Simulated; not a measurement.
# Hf: atomic calculation

- system: the neutral hafnium atom in the configuration [Xe] 4f14 5d2 6s2 (5d3/2: 2).
- method: Dirac Kohn-Sham, PBE, spin-unpolarised, spherical densities, point nucleus (the in-house radial solver)

### The input
```
Z 72
configuration [Xe] 4f14 5d2 6s2 6p0 7s0 5f0 6d0
relativity Dirac
functional pbe,pbe
spin unpolarised
j_filling energy
nucleus point
c 137.035999084
```

Energies in input and log are in hartree, lengths in bohr.

Hardware: 1 CPU thread, shared host.

### The program's output
```
1s1/2   1   2.0000       -2396.09012155
2s1/2   1   2.0000        -409.49596981
2p1/2   1   2.0000        -391.05970093
2p3/2   1   4.0000        -347.25613743
3s1/2   1   2.0000         -93.29137906
3p1/2   1   2.0000         -85.12673479
3p3/2   1   4.0000         -75.73932996
3d3/2   1   4.0000         -61.93734163
3d5/2   1   6.0000         -59.89027128
4s1/2   1   2.0000         -18.78593263
4p1/2   1   2.0000         -15.44210512
4p3/2   1   4.0000         -13.29408038
4d3/2   1   4.0000          -7.80340131
4d5/2   1   6.0000          -7.41008295
4f5/2   1   6.0000          -0.64189346
4f7/2   1   8.0000          -0.57782688
5s1/2   1   2.0000          -2.44699762
5p1/2   1   2.0000          -1.50247360
5p3/2   1   4.0000          -1.21752145
5d3/2   1   2.0000          -0.10360513
5d5/2   1   0.0000          -0.08745804
6s1/2   1   2.0000          -0.18499300
6p1/2   1   0.0000          -0.06019698
6p3/2   1   0.0000          -0.04634253
7s1/2   1   0.0000          -0.00402589
5f5/2   1   0.0000           0.00026619
5f7/2   1   0.0000           0.00026619
6d3/2   1   0.0000           0.00017845
6d5/2   1   0.0000           0.00017845
Etot -15097.70430103408
Ekin 16892.133423024265
Encl -37604.93398870356
Eh 5924.798177636257
Exc -309.70191299104243
err 4.615448271007847e-09
it 16
```

### Slater integrals of the outer shells (hartree)

| integral | value |
| --- | --- |
| F0(5d3/2,5d3/2) | 0.3747 |
| F2(5d3/2,5d3/2) | 0.1808 |
| F4(5d3/2,5d3/2) | 0.1151 |
| F0(5d3/2,6s1/2) | 0.2953 |
| G2(5d3/2,6s1/2) | 0.0985 |
| F0(5d3/2,4f7/2) | 0.5086 |
| F2(5d3/2,4f7/2) | 0.1048 |
| F4(5d3/2,4f7/2) | 0.0483 |
| G1(5d3/2,4f7/2) | 0.0468 |
| G3(5d3/2,4f7/2) | 0.0369 |
| G5(5d3/2,4f7/2) | 0.0279 |
| F0(5d3/2,4f5/2) | 0.5093 |
| F2(5d3/2,4f5/2) | 0.1028 |
| F4(5d3/2,4f5/2) | 0.0470 |
| G1(5d3/2,4f5/2) | 0.0444 |
| G3(5d3/2,4f5/2) | 0.0354 |
| G5(5d3/2,4f5/2) | 0.0268 |
| F0(5d3/2,5d5/2) | 0.3646 |
| F2(5d3/2,5d5/2) | 0.1751 |
| F4(5d3/2,5d5/2) | 0.1112 |

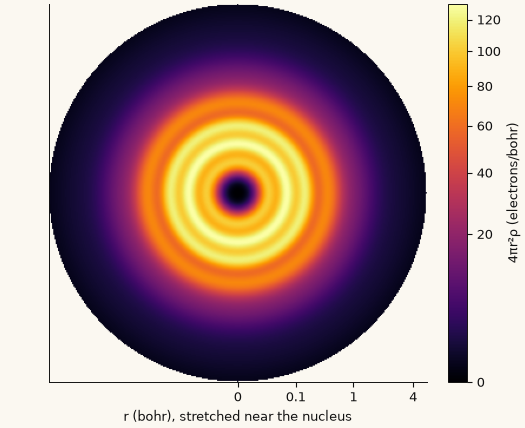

The radial density 4πr²ρ as a disc about the nucleus, with the radius drawn as r to the power 0.3. There are 4 maxima, at r = 0.0131, 0.0584, 0.163 and 0.435 bohr, parted by minima at 0.0252, 0.106 and 0.308 bohr, inside which lie 2.0, 11.1 and 29.8 electrons. The configuration has 6 principal shells, so not every shell has a maximum of its own.

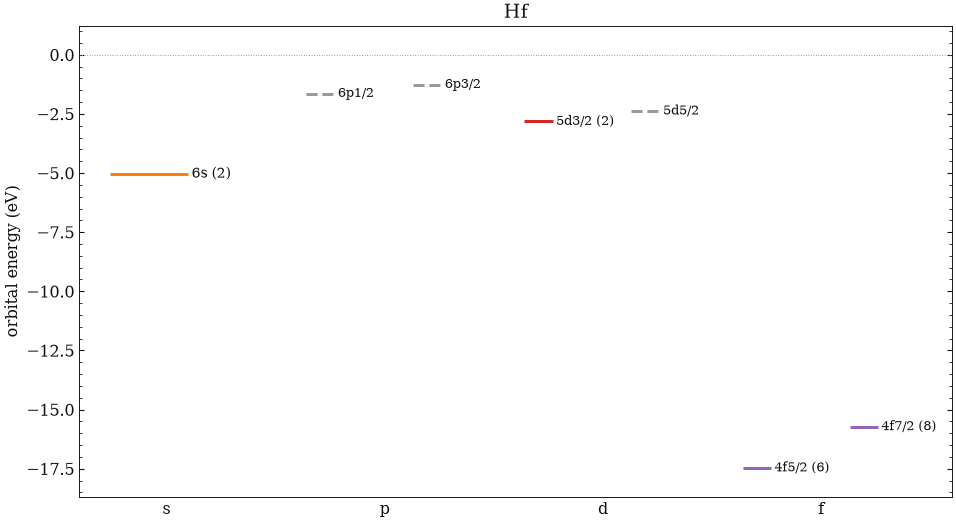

The outer levels are drawn (occupations in brackets, the lower j at the left of each column, empty levels dashed). The highest occupied level is 5d3/2 at −2.82 eV. From the top down the occupied levels run 5d3/2 (−2.82 eV), 6s (−5.03 eV), 4f7/2 (−15.7 eV), 4f5/2 (−17.5 eV). The lowest empty level drawn is 5d5/2 at −2.38 eV. Spin-orbit splittings: 6p 0.377 eV, 5d 0.439 eV, 4f 1.74 eV.

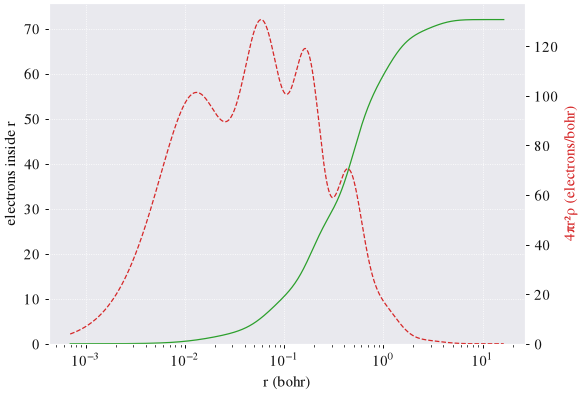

The number of electrons inside radius r (solid) and the radial density 4πr²ρ (dashed). The count levels off at 72 electrons. Half of them lie within 0.406 bohr, 90 % within 1.39 bohr and 99 % within 4.12 bohr. The radial density has minima at 0.0252, 0.106 and 0.308 bohr, where the count stands at 2.0, 11.1 and 29.8; these part the shells that the density resolves.

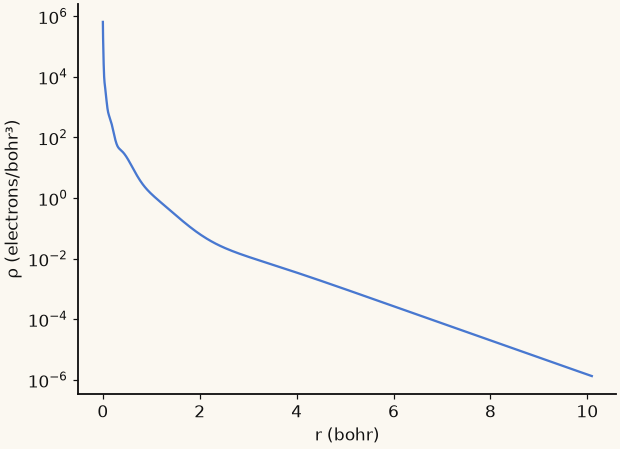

The electron density ρ(r) on a logarithmic scale. The density falls from 650000 electrons/bohr³ at the inner end (r = 0.00069 bohr) to 0.001 at r = 4.98 bohr, a common measure of the size of an atom or ion. The steps in the slope mark the shells; the radial density has its minima at 0.025, 0.11 and 0.31 bohr.

### Key numbers

- outcome: converged
- total energy: −15097.7043 hartree
- kinetic energy: 16892.1334 hartree
- electron–nucleus energy: −37604.9340 hartree
- Hartree energy: 5924.7982 hartree
- exchange–correlation energy: −309.701913 hartree
- radius at density 0.001 e/bohr³: 4.98 bohr
- SCF iterations: 16

Cost: the run behind this took 0.24 s (wall time) on one thread (processor not recorded).
